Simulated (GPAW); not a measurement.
## Cost against accuracy in the optics of Mn2ZnAs2

Settings are changed, step by step, from a base run on Mn2ZnAs2.

Calculated with GPAW 26.7.0; DFT, RPBE, plane-wave PAW (GPAW data sets), scalar-relativistic, RPA, optical limit.

## (1) Set-up

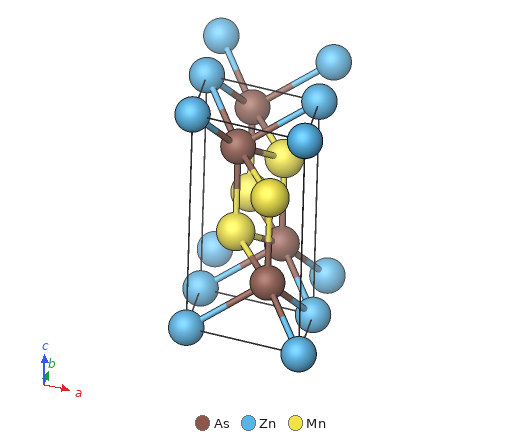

Start, viewed slightly off an axis; arsenic brown, zinc blue, manganese yellow. 1×2×1 cells are drawn. Bonds to atoms that aren't drawn are left out. Some periodic images of atoms are drawn too.

Coordinates:

```cif
data_structure
_symmetry_space_group_name_H-M 'P-3m1'
_symmetry_Int_Tables_number 164
_cell_length_a 4.0990
_cell_length_b 4.0990
_cell_length_c 6.5720
_cell_angle_alpha 90.000
_cell_angle_beta 90.000
_cell_angle_gamma 120.000
_cell_volume 95.63
loop_
_atom_site_label
_atom_site_type_symbol
_atom_site_symmetry_multiplicity
_atom_site_Wyckoff_symbol
_atom_site_fract_x
_atom_site_fract_y
_atom_site_fract_z
_atom_site_occupancy
As1 As 2 d 0.66667 0.33333 0.23207 1
Zn1 Zn 1 a 0.00000 0.00000 0.00000 1
Mn1 Mn 2 d 0.66667 0.33333 0.63056 1
```

## (2) Ground state

First the ground state: is it a metal or has it a gap?

This step: DFT, RPBE, plane-wave PAW (GPAW data sets), scalar-relativistic, ground state (GPAW 26.7.0).

File gs.py:

```python
from ase import Atoms
from ase.dft.bandgap import bandgap
from gpaw import GPAW, PW, FermiDirac

atoms = Atoms(['As', 'As', 'Zn', 'Mn', 'Mn'],
              cell=[[4.098999999993, 0.000000000000, 0.000000000000],
                    [-2.049499999996, 3.549838130106, 0.000000000000],
                    [0.000000000000, 0.000000000000, 6.572000000000]],
              scaled_positions=[[0.666666666667, 0.333333333333, 0.232070000000],
                                [0.333333333333, 0.666666666667, 0.767930000000],
                                [0.000000000000, 0.000000000000, 0.000000000000],
                                [0.666666666667, 0.333333333333, 0.630560000000],
                                [0.333333333333, 0.666666666667, 0.369440000000]],
              pbc=[True, True, True])
atoms.set_initial_magnetic_moments([0.0, 0.0, 0.0, 4.0, 4.0])
atoms.calc = GPAW(mode=PW(500), xc='RPBE', kpts={'size': (6, 6, 4), 'gamma': True},
                  occupations=FermiDirac(0.05), maxiter=150, txt='gs.txt')
print('energy (eV)', atoms.get_potential_energy())
print('Fermi level (eV)', atoms.calc.get_fermi_level())
print('valence electrons', atoms.calc.get_number_of_electrons())
print('gap (eV)', bandgap(atoms.calc, output=None)[0])
print('direct gap (eV)', bandgap(atoms.calc, direct=True, output=None)[0])
print('moments', atoms.get_magnetic_moments().round(3).tolist())
atoms.calc.write('gs.gpw')
```

Command:

```bash
$ OMP_NUM_THREADS=1 python gs.py
```

Numbers of over 12 decimals in the logs are rounded to 6 here.

What it wrote:

```text
__  _  _
 | _ |_)|_||  |
 |__||  | ||/\| - 26.7.0

Versions:
  Python: 3.12.14
  ASE:    3.29.0
  Numpy:  2.5.5
  Scipy:  1.18.1
  Libxc:  7.0.0

Input parameters:
  mode=PW(ecut=500.0),
  kpts=MonkhorstPack(size=(6, 6, 4), gamma=True),
  maxiter=150,
  occupations=Occupations(name='fermi-dirac', width=0.05, fixmagmom=False),
  xc=XC(name='RPBE')

Diagonalizing LCAO Hamiltonian
Converting LCAO to pw mode

         As

[...]
|         30 |         7.423 |     0.000 |         9.277 |     0.000 |
|        ... |               |           |               |           |
|         39 |        14.835 |     0.000 |        15.822 |     0.000 |

No gap
No difference between direct/indirect transitions

--- standard output ---
energy (eV) -27.434292
Fermi level (eV) 6.342254
valence electrons 52.0
gap (eV) 0.0
direct gap (eV) 0.0
moments [-0.06, -0.06, 0.051, 3.537, 3.537]
[key lines of the parts left out:]
Converged in 14 steps
Free energy:     -27.457851
dipole moment: (-3.864085, -6.692791, -12.390712)  # |e|*Ang
```

Wall time 2 min (1 thread of Arm Neoverse V2, shared host); peak memory 0.27 GiB.

Numbers from this step:

```
energy       : -27.43 eV
Fermi energy : 6.342 eV
electrons    : 52
site moments : -0.06, -0.06, 0.051, 3.537, 3.537 μB
```

There are states at the Fermi level within the smearing, so the occupations stay smeared and the carriers get a Drude term.

## (3) Bands for the response

The response needs many more empty bands than the density does.

This step: DFT, RPBE, plane-wave PAW (GPAW data sets), scalar-relativistic, bands at fixed density (GPAW 26.7.0).

File nscf.py:

```python
from ase.dft.bandgap import bandgap
from gpaw import GPAW, FermiDirac

calc = GPAW('gs.gpw').fixed_density(kpts={'size': (12, 12, 6), 'gamma': True}, nbands=65, convergence={'bands': 59},
                                    occupations=FermiDirac(0.05), txt='nscf.txt')
print('gap (eV)', bandgap(calc, output=None)[0])
print('direct gap (eV)', bandgap(calc, direct=True, output=None)[0])
print('top band over the Fermi level (eV)', min(calc.get_eigenvalues(kpt=k)[58] for k in range(len(calc.get_ibz_k_points()))) - calc.get_fermi_level())
calc.write('full.gpw', mode='all')
```

Command:

```bash
$ OMP_NUM_THREADS=1 python nscf.py
```

What it wrote:

```text
Diagonalizing LCAO Hamiltonian
Converting LCAO to pw mode
convergence criteria:
- Maximum integral of absolute [eigenst]ate change: 4e-08 eV^2 / valence electron
maximum number of iterations: 150

SCF iterations
|iter     |      energy | eigst |  dens |  magmom |
|iter:   1||             | +2.69 |       |  +7.5956|
|iter:   2||             | +2.06 |       |  +7.5956|
|iter:   3||             | +1.23 |       |  +7.5956|
[...]
|iter:  16||             | -6.94 |       |  +7.5956|
|iter:  17||             | -7.29 |       |  +7.5956|
|iter:  18||             | -7.58c|       |  +7.5956|
SCF steps: 18
  __  _  _
 | _ |_)|_||  |
 |__||  | ||/\| - 26.7.0

Versions:
  Python: 3.12.14
  ASE:    3.29.0
  Numpy:  2.5.5
  Scipy:  1.18.1
  Libxc:  7.0.0

Input parameters:
  mode=PW(ecut=500.0),
  convergence={'bands': 59},
  gpts=array([24, 24, 35]),
  kpts=MonkhorstPack(size=(12, 12, 6), gamma=True),
  maxiter=150,
  nbands=65,
  occupations=Occupations(name='fermi-dirac', width=0.05, fixmagmom=False),
  parallel={},
  xc=XC(name='RPBE')

--- standard output ---
gap (eV) 0.0
direct gap (eV) 0.0
top band over the Fermi level (eV) 19.573105
```

Run time: 14 min. Hardware: 1 thread; peak memory 0.79 GiB.

## (4) Dielectric function, RPA

Transitions between filled and empty bands, summed over the zone, give the optical response, so mesh, band count and broadening shape it.

The induced potential is part of this response.

This step: DFT, RPBE, plane-wave PAW (GPAW data sets), scalar-relativistic, RPA, optical limit (GPAW 26.7.0).

File df.py:

```python
from gpaw.response.df import DielectricFunction

df = DielectricFunction('full.gpw', frequencies={'type': 'nonlinear', 'domega0': 0.03, 'omega2': 8},
                        ecut=50,
                        eta=0.1,
                        nbands=59,
                        rate=0.05,
                        txt='df.txt')
for direction in ['x', 'z']:
    df.get_dielectric_function(xc='RPA', direction=direction, filename=f'df_{direction}.csv')
```

Command:

```bash
$ OMP_NUM_THREADS=1 python df.py
```

What it wrote:

```text
Using integrator: PointIntegrator
NonLinearFrequencyDescriptor(from 0.000 to 106.549 eV, 546 points)
Nonperiodic BCs:  [False False False]
Using integrator: PointIntegrator
NonLinearFrequencyDescriptor(from 0.000 to 106.549 eV, 546 points)
Nonperiodic BCs:  [False False False]
Using integrator: PointIntegrator

Calculating chi0 body with:
    Ground state adapter containing:
    Number of spins: 2
    Number of kpoints: 864
    Number of irreducible kpoints: 100
    Number of completely occupied states: 21
    Number of partially occupied states: 32

[...]
Integral kind: spectral function wings

Calculating drude chi0 with:
    Number of frequency points:546
    Plasma frequency decay rate: 0.05 eV

    Ground state adapter containing:
    Number of spins: 2
    Number of kpoints: 864
    Number of irreducible kpoints: 100
    Number of completely occupied states: 21
    Number of partially occupied states: 32

Symmetries of q_c:
    Direct symmetries (Uq -> q): 12
    Indirect symmetries (TUq -> q): 0
In total 12 allowed symmetries.

100 groups of equivalent kpoints. 88.425926% reduction.

Integral kind: intraband
Plasma frequency:
[[3.58-0.j 0.  +0.j 0.  +0.j]
 [0.  +0.j 3.58-0.j 0.  +0.j]
 [0.  +0.j 0.  +0.j 3.  +0.j]]
```

Elapsed: 3.3 min, on 1 thread; peak memory 0.54 GiB.

Sum at mesh points, not converged in k. Im ε against photon energy; read off at these points:

```
photon energy (eV)  E ∥ x  E ∥ z
                 1   18.6   25.1
                 2   12.7   14.7
                 3   9.76   10.2
                 4   11.0   10.6
                 5   7.69   6.28
                 6   5.93   5.86
                 7   3.97   3.89
                 8   2.50   2.66
                 9   1.89   2.14
                10   1.61   1.48
                11   1.24   1.12
                12   1.02   1.02
                13  0.795  0.784
                14  0.639  0.636
                15  0.554  0.562
                16  0.473  0.487
                17  0.432  0.462
                18  0.389  0.355
                19  0.364  0.339
```

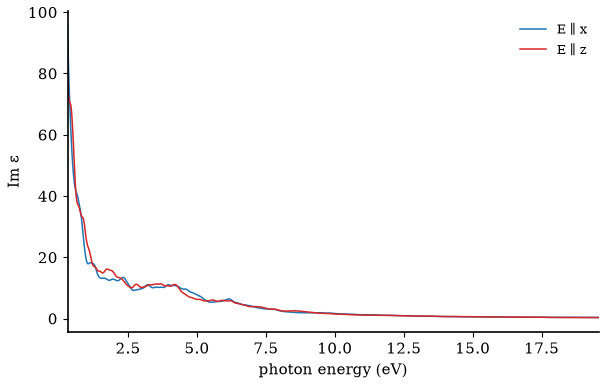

Im ε against photon energy.

The Im ε (E ∥ x) has a distinct peak at 3.98 eV. 

## (5) One more variant

In this try the input is made faulty on purpose, to show what that does.

df.py, as its differences from that of step 4:

```diff
@@ -5,6 +5,6 @@
                         eta=0.1,
-                        nbands=59,
+                        nbands=119,
                         rate=0.05,
                         txt='df.txt')
-for direction in ['x', 'z']:
+for direction in ['x']:
     df.get_dielectric_function(xc='RPA', direction=direction, filename=f'df_{direction}.csv')
```

Command:

```bash
$ OMP_NUM_THREADS=1 python df.py
```

What it wrote:

```text

--- standard output ---
[traceback left out]
AssertionError: (119, 65)
```

Run time: 1.2 s. Hardware: 1 thread; peak memory 0.18 GiB.

The run ended with an error.

The fault put into the input: more bands than the ground-state file holds.

The cure is to go back to the base run's input.

## (6) Tetrahedron sum

Tetrahedron integration interpolates energies linearly between mesh points.

df.py, as its differences from that of step 5:

```diff
@@ -5,3 +5,4 @@
                         eta=0.1,
-                        nbands=119,
+                        nbands=59,
+                        integrationmode='tetrahedron integration',
                         rate=0.05,
```

Command:

```bash
$ OMP_NUM_THREADS=1 python df.py
```

What it wrote:

```text
Using integrator: TetrahedronIntegrator
NonLinearFrequencyDescriptor(from 0.000 to 106.549 eV, 546 points)
Nonperiodic BCs:  [False False False]
Using integrator: TetrahedronIntegrator
NonLinearFrequencyDescriptor(from 0.000 to 106.549 eV, 546 points)
Nonperiodic BCs:  [False False False]
Using integrator: TetrahedronIntegrator

Calculating chi0 body with:
    Ground state adapter containing:
    Number of spins: 2
    Number of kpoints: 864
    Number of irreducible kpoints: 100
    Number of completely occupied states: 21
    Number of partially occupied states: 32

[...]
In total 12 allowed symmetries.

100 groups of equivalent kpoints. 88.425926% reduction.

Calculating drude chi0 with:
    Number of frequency points:546
    Plasma frequency decay rate: 0.05 eV

    Ground state adapter containing:
    Number of spins: 2
    Number of kpoints: 864
    Number of irreducible kpoints: 100
    Number of completely occupied states: 21
    Number of partially occupied states: 32

Symmetries of q_c:
    Direct symmetries (Uq -> q): 12
    Indirect symmetries (TUq -> q): 0
In total 12 allowed symmetries.

100 groups of equivalent kpoints. 88.425926% reduction.

Plasma frequency:
[[3.94+0.j 0.  +0.j 0.  +0.j]
 [0.  -0.j 3.94+0.j 0.  +0.j]
 [0.  +0.j 0.  -0.j 3.43+0.j]]
```

It took 4.1 min on 1 thread; peak memory 0.54 GiB.

The tetrahedron sum gives smoother curves; where it departs from the point sum, at least one of the two isn't converged on this mesh.

The runs together. Im ε against photon energy; read off at these points:

```
photon energy (eV)  base run  tetrahedron sum
                 2      12.7             12.6
                 4      11.0             10.6
                 6      5.93             5.63
                 8      2.50             2.67
                10      1.61             1.62
                12      1.02             1.02
                14     0.639            0.645
                16     0.473            0.469
                18     0.389            0.383
```

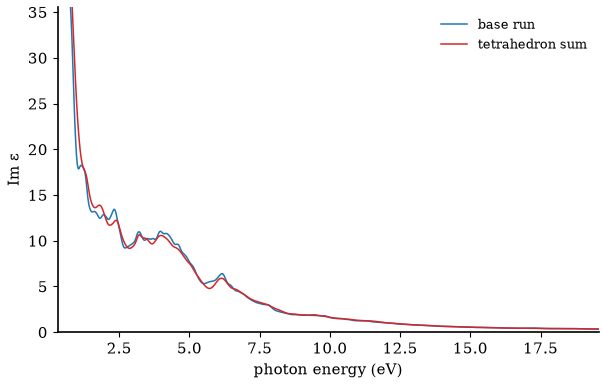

Im ε against photon energy.

## (7) Carrier damping, 0.4 eV

The carriers' scattering rate is a typed number in the Drude term.

df.py, as its differences from that of step 6:

```diff
@@ -6,4 +6,3 @@
                         nbands=59,
-                        integrationmode='tetrahedron integration',
-                        rate=0.05,
+                        rate=0.4,
                         txt='df.txt')
```

Command:

```bash
$ OMP_NUM_THREADS=1 python df.py
```

What it wrote:

```text
Using integrator: PointIntegrator
NonLinearFrequencyDescriptor(from 0.000 to 106.549 eV, 546 points)
Nonperiodic BCs:  [False False False]
Using integrator: PointIntegrator
NonLinearFrequencyDescriptor(from 0.000 to 106.549 eV, 546 points)
Nonperiodic BCs:  [False False False]
Using integrator: PointIntegrator

Calculating chi0 body with:
    Ground state adapter containing:
    Number of spins: 2
    Number of kpoints: 864
    Number of irreducible kpoints: 100
    Number of completely occupied states: 21
    Number of partially occupied states: 32

[...]
Integral kind: spectral function wings

Calculating drude chi0 with:
    Number of frequency points:546
    Plasma frequency decay rate: 0.4 eV

    Ground state adapter containing:
    Number of spins: 2
    Number of kpoints: 864
    Number of irreducible kpoints: 100
    Number of completely occupied states: 21
    Number of partially occupied states: 32

Symmetries of q_c:
    Direct symmetries (Uq -> q): 12
    Indirect symmetries (TUq -> q): 0
In total 12 allowed symmetries.

100 groups of equivalent kpoints. 88.425926% reduction.

Integral kind: intraband
Plasma frequency:
[[3.58-0.j 0.  +0.j 0.  +0.j]
 [0.  +0.j 3.58-0.j 0.  +0.j]
 [0.  +0.j 0.  +0.j 3.  +0.j]]
```

It took 3.4 min on 1 thread; peak memory 0.54 GiB.

The runs together. Im ε against photon energy; read off at these points:

```
photon energy (eV)  base run  carrier damping, 0.4 eV
                 1      18.6                        -
                 2      12.7                     13.8
                 3      9.76                     10.1
                 4      11.0                     11.1
                 5      7.69                     7.76
                 6      5.93                     5.98
                 7      3.97                     4.00
                 8      2.50                     2.52
                 9      1.89                     1.90
                10      1.61                     1.62
                11      1.24                     1.25
                12      1.02                     1.03
                13     0.795                    0.799
                14     0.639                    0.642
                15     0.554                    0.556
                16     0.473                    0.476
                17     0.432                    0.433
                18     0.389                    0.390
                19     0.364                    0.366
```

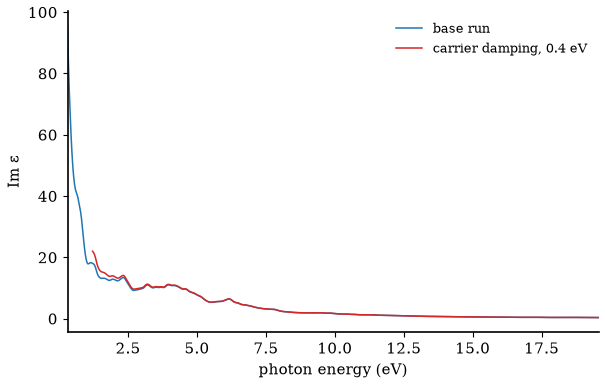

Im ε against photon energy.

The Im ε (base run) has a distinct peak at 3.98 eV. 

[end of part 1 of 2]

[Machine, clock and banner lines and Python warnings are left out of the logs.]

[Logs are printed without paths, hosts, clocks, repeated set-up lines and the standing remarks that a program may print on its own settings, such as how far it seeks lower states.]

[Hosts, paths, dates, database ids (printed as entryN), source tags and the programs' standing remarks are cut or masked in the printed files.]
